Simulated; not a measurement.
## HgSe (model structure): convergence and level of theory in optics

How far do the settings move the optical read-outs of HgSe (model structure)? The cell was made here by substitution or stacking, whether or not such a phase is known.

Method: DFT, PBE, plane-wave PAW, default files, scalar-relativistic, independent-particle optical response without local fields.

## 1. Set-up

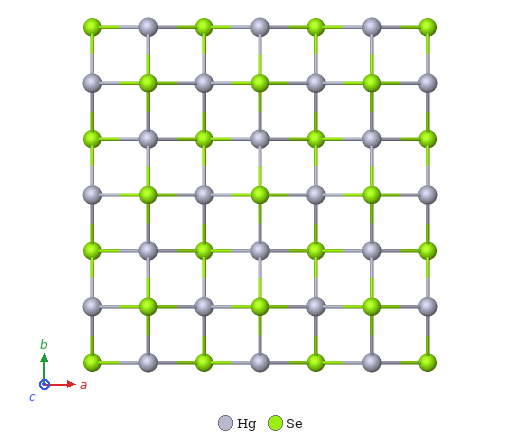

The starting structure, seen from above (mercury light grey, selenium green). 3×3×1 cells are drawn. Some periodic images of atoms are drawn too.

The cell holds 4 atoms: 2 Hg and 2 Se. Cell: a = 4.260 Å, b = 4.260 Å, c = 30.002 Å, α = 90.0°, β = 90.0°, γ = 90.0°. All Zn replaced by Hg in a single layer of ZnSe. Vacuum lies along c. The height across the vacuum is the one that the program set for its solve, not the one typed.

## 2. Relaxation

The structure was built or cut out here, so it is relaxed before any spectrum is computed.

This step: DFT, PBE, plane-wave PAW, default files, scalar-relativistic, relaxation.

Input file input.yaml:

```yaml
crystal:
  lattice:
    - [4.26046778, 0.0, 0.0]
    - [0.0, 4.26046778, 0.0]
    - [0.0, 0.0, 18.9900116]
  atoms:
    - { symbol: Hg, position: [0.0, 0.5, 0.5] }
    - { symbol: Hg, position: [0.5, 0.0, 0.5] }
    - { symbol: Se, position: [0.0, 0.0, 0.41834628] }
    - { symbol: Se, position: [0.5, 0.5, 0.58165372] }
  periodic: [true, true, false]
kpoints:
  mp_grid: { grid: [6, 6, 1] }
scf:
  occupations: { method: fermi_dirac, width: 0.05 }
hamiltonian:
  xc: pbe
  pseudopotentials: { kind: paw }
output:
  forces: true
  stress: true
relax:
  f_tol: 0.02
  max_steps: 50
  cell: {}
```

Launch:

```sh
$ dft run input.yaml --threads 4 --pin off --max-ram 8192MiB --backend cpu --events-out ev --progress --plain --runs-dir out
```

Numbers of over 12 decimals in the logs are rounded to 6 here.

What it wrote:

```text
[...]
F+E_penalty+E_count = -38564.99634575 eV   max|allowed force component| = 5.863e-3 eV/Å   (the final SCF, on the basis selected at the relaxed cell)
  cell:  # Å, volume = 624.4216 Å³
    - [4.562058, 0.0, 0.0]
    - [0.0, 4.562058, 0.0]
    - [0.0, 0.0, 30.002420]
  atoms:
    - { symbol: Hg, position: [0, 0.5, 0.316475] }
    - { symbol: Hg, position: [0.5, 0, 0.316475] }
    - { symbol: Se, position: [0, 0, 0.262635] }
    - { symbol: Se, position: [0.5, 0.5, 0.370314] }
[key lines of the parts left out:]
SCF converged after 9 iterations
Free energy (F): -38564.996346 eV
Fermi energy:    -5.545311 eV
P = ½ c Tr σ = 0.0132 N/m
```

Wall time 14 s (4 threads of Intel Xeon Platinum 8559C (Emerald Rapids), shared host); peak memory 1.1 GiB.

With the open boundary the program solves in a cell lengthened to 30.0 Å along the normal; volumes below are of that cell.

Step by step:

```csv
step,energy less that of the first step (eV),largest force component (eV/Å),volume (Å³)
1,0.0000,2.1055,544.59
2,-0.5284,0.0127,560.50
3,-0.6192,0.0107,591.11
4,-0.6475,0.0056,617.78
5,-0.6486,0.0053,624.42
6*,-0.6509,0.0059,624.42
```

Relaxation steps marked * repeat the geometry before them on a plane-wave basis chosen anew for their cell, so energy and pressure can jump there.

Forces are held to the 16 operations that the run works with; a distortion that breaks them can't arise in this run.

```csv
cell as run,before,after,change
a (Å),4.260,4.562,+7.1 %
b (Å),4.260,4.562,+7.1 %
```

The atoms that moved most (Å, along periodic axes as changes of fractional coordinates times the final cell, across vacuum about the mean position):

```csv
atom,dx,dy,dz,length
Se3,0.000,0.000,-0.065,0.065
Se4,0.000,0.000,0.065,0.065
```

The relaxed structure:

```xyz
4
Lattice="4.5621 0.0000 0.0000 0.0000 4.5621 0.0000 0.0000 0.0000 30.0024" Properties=species:S:1:pos:R:3
Hg    0.0000    2.2810    9.4950
Hg    2.2810    0.0000    9.4950
Se    0.0000    0.0000    7.8797
Se    2.2810    2.2810   11.1103
```

The relaxation ends with a largest force component of 0.0059 eV/Å.

## 3. Spectrum

The spectrum is a sum over vertical transitions between filled and empty bands at the fixed density, so many empty bands are needed.

This step: DFT, PBE, plane-wave PAW, default files, scalar-relativistic, independent-particle optical response without local fields.

Input file input.yaml:

```yaml
crystal:
  lattice:
    - [4.5620580743, 0.0, 0.0]
    - [0.0, 4.5620580743, 0.0]
    - [0.0, 0.0, 18.23]
  atoms:
    - { symbol: Hg, position: [0.0, 0.5, 0.5] }
    - { symbol: Hg, position: [0.5, 0.0, 0.5] }
    - { symbol: Se, position: [0.0, 0.0, 0.4113927681] }
    - { symbol: Se, position: [0.5, 0.5, 0.5886072319] }
kpoints:
  mp_grid: { grid: [6, 6, 1] }
scf:
  occupations: { method: fixed }
hamiltonian:
  xc: pbe
  pseudopotentials: { kind: paw }
output:
  optics:
    e_range: [0, 10]
    de: 0.05
    sigma: 0.05
    nscf_kmesh: { grid: [10, 10, 1] }
    bands: { spectra_wanted_up_to: 10 }
```

What it wrote:

```text
[...]
Crystal: 4 atoms, lattice volume = 379.410 Å³
Basis set: ecut = 420 eV, 7421 PW (Γ)
Bands: 44, of which v1, the nominal top of the filled ones, is band 36 counted from 1 (35 counted from 0)
[...]
k-points: 10 of 36
[...]
SCF 1 converged in 10 iterations: F = -38564.996379 eV  dr2 = 3.07e-12
[...]
SCF converged after 10 iterations
Free energy (F): -38564.996379 eV
[...]
Fermi energy:    -1.612188 eV
[...]
(head of the table of spectra)
# eps_inf(xx yy zz) = 4.387808 4.387808 3.346757
# eps_inf_bands = all
# eps_inf_summed_bands(xx yy zz) = 4.298075 4.298075 3.256214
# eps_inf_completed(xx yy zz) = 4.387808 4.387808 3.346757
# k_sum = mesh_cells
# eps2_relative_error = 0.0008
# eps_inf_relative_error = 0.0038
# f_sum_n_eff(xx yy zz) = 21.491513 21.491513 21.304675 of n_electrons = 72.000000
# f_sum_n_eff_momentum_only(xx yy zz) = 17.189677 17.189677 17.028982
# n_bands = 72
# n_bands_set_by = photon_energy
# valid_up_to_ev = 14.190575
# evaluated_top_ev = 129.600000
# all_electron_strengths = true
# band_completion = completed
# lanczos_steps = 12
# wanted_up_to_ev = 10.000000
# change_inside_cells = 0.0013 (estimated)
```

Wall time 25 s (4 threads); peak memory 1.6 GiB; 94 s of CPU time.

Read-outs, printed or worked out from the files:

```
static polarisability along x                         : 4.915 Å
onset (0.5 % absorbance, or the direct gap if higher) : 1.264 eV
strongest absorbance peak                             : 6.136 eV
peak absorbance                                       : 21.54 %
least direct gap on the mesh                          : 0.4982 eV
bands summed                                          : 72
spectra valid up to                                   : 14.19 eV
program's estimate of the k-sum error in Im epsilon   : 0.08 %
electrons in the f-sum                                : 21.49
```

The absorbance of the free sheet, E ∥ x or y has structure finer than the step of the table below, so its rows give means over 0.5 eV, whole bins alone (the curve runs from 0 to 10 eV). Peaks (eV: height): 2.60: 17.1, 6.15: 21.4, 7.75: 11.8.

The absorbance of the free sheet, E ∥ x or y by photon energy; means over each step:

```csv
photon energy (eV),"absorbance of the free sheet, E ∥ x or y (%)"
0.5,0
1.0,0.0130
1.5,2.46
2.0,5.72
2.5,14.0
3.0,7.55
3.5,4.37
4.0,3.22
4.5,2.43
5.0,4.39
5.5,13.1
6.0,18.8
6.5,11.3
7.0,8.77
7.5,7.18
8.0,9.53
8.5,6.79
9.0,4.76
9.5,2.57
```

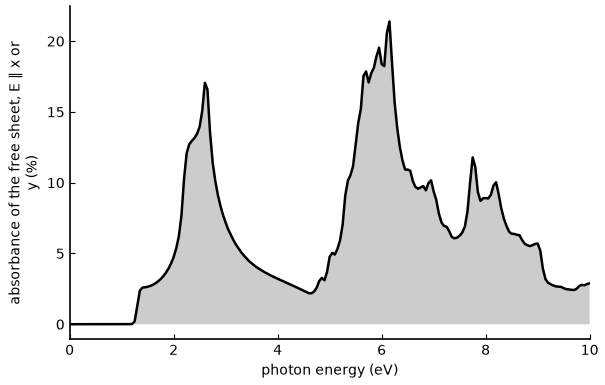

Absorbance of the free sheet, E ∥ x or y against photon energy.

## 4. Open boundary along the normal

A sheet's results per area should not hang on the cell's height; this step tests that.

Edit input.yaml of step 3 so:

```diff
@@ -10,2 +10,3 @@
     - { symbol: Se, position: [0.5, 0.5, 0.5886072319] }
+  periodic: [true, true, false]
 kpoints:
```

What it wrote:

```text
[...]
Crystal: 4 atoms, lattice volume = 629.808 Å³
Basis set: ecut = 420 eV, 12349 PW (Γ)
Bands: 44, of which v1, the nominal top of the filled ones, is band 36 counted from 1 (35 counted from 0)
[...]
k-points: 10 of 36
[...]
SCF 1 converged in 10 iterations: F = -38564.996318 eV  dr2 = 7.65e-13
[...]
SCF converged after 10 iterations
Free energy (F): -38564.996318 eV
[...]
Fermi energy:    -5.827950 eV
[...]
(head of the table of spectra)
# eps_inf(xx yy zz) = 3.040957 3.040957 2.413576
# eps_inf_bands = all
# eps_inf_summed_bands(xx yy zz) = 2.987189 2.987189 2.359169
# eps_inf_completed(xx yy zz) = 3.040957 3.040957 2.413576
# k_sum = mesh_cells
# eps2_relative_error = 0.0008
# eps_inf_relative_error = 0.0039
# f_sum_n_eff(xx yy zz) = 21.550999 21.550999 21.330556 of n_electrons = 72.000000
# f_sum_n_eff_momentum_only(xx yy zz) = 17.227281 17.227281 17.036474
# n_bands = 82
# n_bands_set_by = photon_energy
# valid_up_to_ev = 14.443610
# evaluated_top_ev = 129.800000
# all_electron_strengths = true
# band_completion = completed
# lanczos_steps = 10
# wanted_up_to_ev = 10.000000
# change_inside_cells = 0.0007 (estimated)
```

Run time: 44 s. Hardware: 4 threads; peak memory 2 GiB.

This step gave:

```
peak absorbance        : 21.59 %
bands summed           : 82
spectra valid up to    : 14.44 eV
electrons in the f-sum : 21.55
```

The absorbance of the free sheet has structure finer than the step of the table below, so its rows give means over 0.5 eV, whole bins alone (the curve runs from 0 to 10 eV). Peaks (eV: height): base run 2.60: 17.1, 6.15: 21.4, 7.75: 11.8; open boundary along the normal 2.60: 17.1, 6.15: 21.4, 7.75: 12.1.

The runs together. The absorbance of the free sheet by photon energy; means over each step:

```csv
photon energy (eV),base run (%),open boundary along the normal (%)
0.5,0,0
1.0,0.0130,0.0130
1.5,2.46,2.46
2.0,5.72,5.72
2.5,14.0,14.0
3.0,7.55,7.55
3.5,4.37,4.37
4.0,3.22,3.22
4.5,2.43,2.43
5.0,4.39,4.39
5.5,13.1,13.0
6.0,18.8,18.8
6.5,11.3,11.3
7.0,8.77,8.57
7.5,7.18,7.71
8.0,9.53,8.90
8.5,6.79,7.29
9.0,4.76,4.52
9.5,2.57,2.69
```

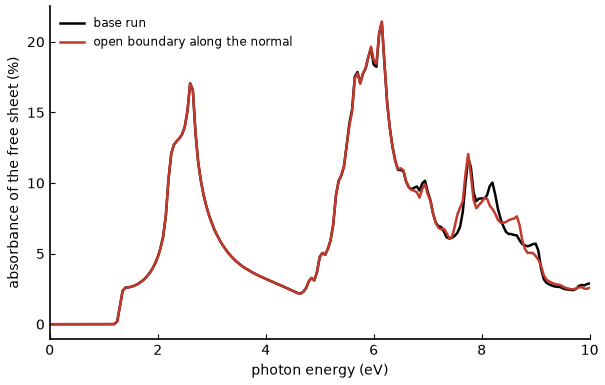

Absorbance of the free sheet, plotted against photon energy.

The static polarisability stays at 4.91 Å, the least direct gap stays at 0.498 eV, the onset stays at 1.26 eV and the strongest peak stays at 6.14 eV, at 1.8 times the base run's time.

## 5. Spin-orbit coupling

Does spin-orbit coupling matter here? It needs spinor wave functions, so it costs several times more.

This step: DFT, PBE, plane-wave PAW, default files, with spin-orbit coupling, independent-particle optical response without local fields.

Edit input.yaml of step 4 so:

```diff
@@ -10,3 +10,2 @@
     - { symbol: Se, position: [0.5, 0.5, 0.5886072319] }
-  periodic: [true, true, false]
 kpoints:
@@ -17,3 +16,6 @@
   xc: pbe
-  pseudopotentials: { kind: paw }
+  pseudopotentials: { kind: paw_fr }
+magnetization:
+  noncollinear: true
+  spin_orbit: true
 output:
```

What it wrote:

```text
[...]
Crystal: 4 atoms, lattice volume = 379.410 Å³
Basis set: ecut = 420 eV, 7421 PW (Γ)
Bands: 88, of which v1, the nominal top of the filled ones, is band 72 counted from 1 (71 counted from 0)
[...]
k-points: 10 of 36
[...]
SCF 1 converged in 11 iterations: F = -38646.594191 eV  dr2 = 1.66e-12
[...]
SCF converged after 11 iterations
Magnetization: |M| = 0.0000 μB,  M = (+0.0000, +0.0000, +0.0000) μB
[...]
Free energy (F): -38646.594191 eV
[...]
Fermi energy:    -1.520138 eV
[...]
(head of the table of spectra)
# eps_inf(xx yy zz) = 4.460410 4.460410 3.323062
# eps_inf_bands = all
# eps_inf_summed_bands(xx yy zz) = 4.370150 4.370150 3.232086
# eps_inf_completed(xx yy zz) = 4.460410 4.460410 3.323062
# k_sum = mesh_cells
# eps2_relative_error = 0.0008
# eps_inf_relative_error = 0.0038
# f_sum_n_eff(xx yy zz) = 21.491478 21.491478 21.312469 of n_electrons = 72.000000
# f_sum_n_eff_momentum_only(xx yy zz) = 17.251539 17.251539 17.100482
# n_bands = 144
# n_bands_set_by = photon_energy
# valid_up_to_ev = 14.091657
# evaluated_top_ev = 129.350000
# all_electron_strengths = true
# band_completion = completed
# lanczos_steps = 11
# wanted_up_to_ev = 10.000000
# change_inside_cells = 0.0009 (estimated)
```

Run time: 3.6 min. Hardware: 4 threads; peak memory 3.8 GiB.

Read-outs, printed or worked out from the files:

```
static polarisability along x                         : 5.020 Å
onset (0.5 % absorbance, or the direct gap if higher) : 1.200 eV
strongest absorbance peak                             : 5.972 eV
peak absorbance                                       : 20.28 %
least direct gap on the mesh                          : 0.4651 eV
bands summed                                          : 144
spectra valid up to                                   : 14.09 eV
electrons in the f-sum                                : 21.49
```

The absorbance of the free sheet has structure finer than the step of the table below, so its rows give means over 0.5 eV, whole bins alone (the curve runs from 0 to 10 eV). Peaks (eV: height): base run 2.60: 17.1, 6.15: 21.4, 7.75: 11.8; spin-orbit coupling 2.65: 16.9, 5.95: 20.1, 7.60: 12.2.

The runs together. The absorbance of the free sheet by photon energy; means over each step:

```csv
photon energy (eV),base run (%),spin-orbit coupling (%)
0.5,0,0.0328
1.0,0.0130,0.173
1.5,2.46,2.56
2.0,5.72,5.77
2.5,14.0,13.2
3.0,7.55,7.73
3.5,4.37,4.38
4.0,3.22,3.23
4.5,2.43,2.90
5.0,4.39,7.75
5.5,13.1,12.3
6.0,18.8,17.0
6.5,11.3,11.4
7.0,8.77,8.26
7.5,7.18,9.81
8.0,9.53,7.99
8.5,6.79,4.60
9.0,4.76,4.25
9.5,2.57,4.05
```

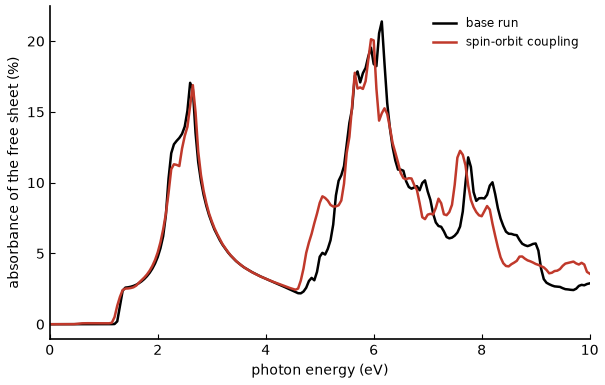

Absorbance of the free sheet against photon energy.

The static polarisability goes from 4.91 to 5.02 Å, the least direct gap goes from 0.498 to 0.465 eV, the onset goes from 1.26 to 1.20 eV and the strongest peak goes from 6.14 to 5.97 eV, at 8.6 times the base run's time.

## 6. Runs side by side

Times are for 4 threads of Intel Xeon Platinum 8559C (Emerald Rapids), shared host. Results by setting:

```csv
no.,run,least direct gap on the mesh (eV),static polarisability along x (Å),"onset (0.5 % absorbance, or the direct gap if higher) (eV)",strongest absorbance peak (eV),time,memory (GiB)
1,spectrum,0.4982,4.915,1.264,6.136,25 s,1.6
2,open boundary along the normal,0.4982,4.915,1.264,6.136,44 s,2.0
3,spin-orbit coupling,0.4651,5.020,1.200,5.972,3.6 min,3.8
```

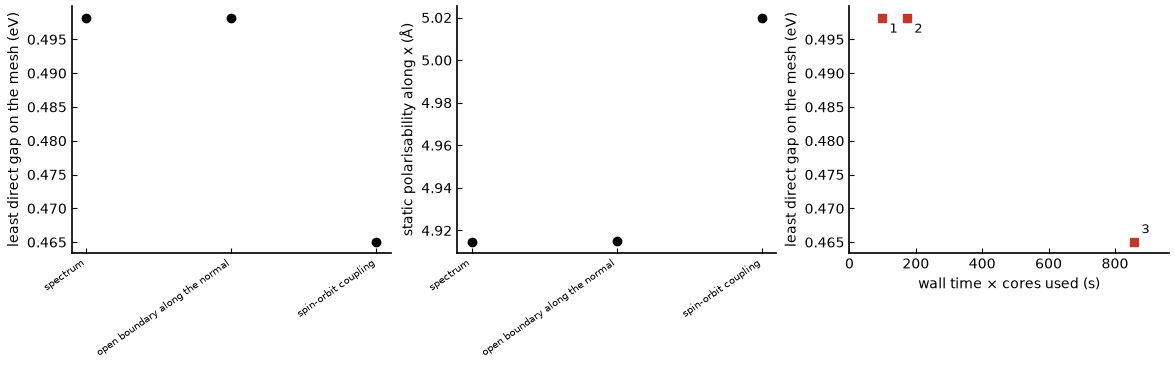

The series as plots; the last panel sets the first result against cost, with the runs numbered as in the table.

## 7. Results

* static polarisability along x: 4.91 Å
* onset (0.5 % absorbance, or the direct gap if higher): 1.26 eV
* strongest absorbance peak: 6.14 eV
* peak absorbance: 21.5 %

What this shows: The static polarisability moves most in “spin-orbit coupling” (+2 %). It changes by under 1 % in “open boundary along the normal”. The absorbance passes 0.5 % only at 1.26 eV, 0.77 eV above the least direct gap: the lowest transitions are weak or forbidden for this polarisation, or few states take part. Across the runs of step 6 the least direct gap on the mesh runs from 0.465 eV (spin-orbit coupling) to 0.498 eV (spectrum), while the wall time spans a factor of 8.6. Excitons and phonon-assisted transitions are missing, and so are local fields; PBE gaps are as a rule too small, which pulls the onset down and the polarisability up, while the missing spin-orbit coupling works the other way with such heavy atoms. In the base run ε includes the program's bounded estimate of what the bands above those summed add. Spin-orbit coupling is left out of the base run although heavy atoms are present. In the base run the cell is 18.2 Å high, and the in-plane polarisability is (ε − 1) times that height over 4π; a run in another cell uses its own height.

[Logs are printed without paths, hosts, clocks, repeated set-up lines and the standing remarks that a program may print on its own settings, such as how far it seeks lower states.]

[Hosts, paths, dates, database ids (printed as entryN), source tags and the programs' standing remarks are cut or masked in the printed files.]
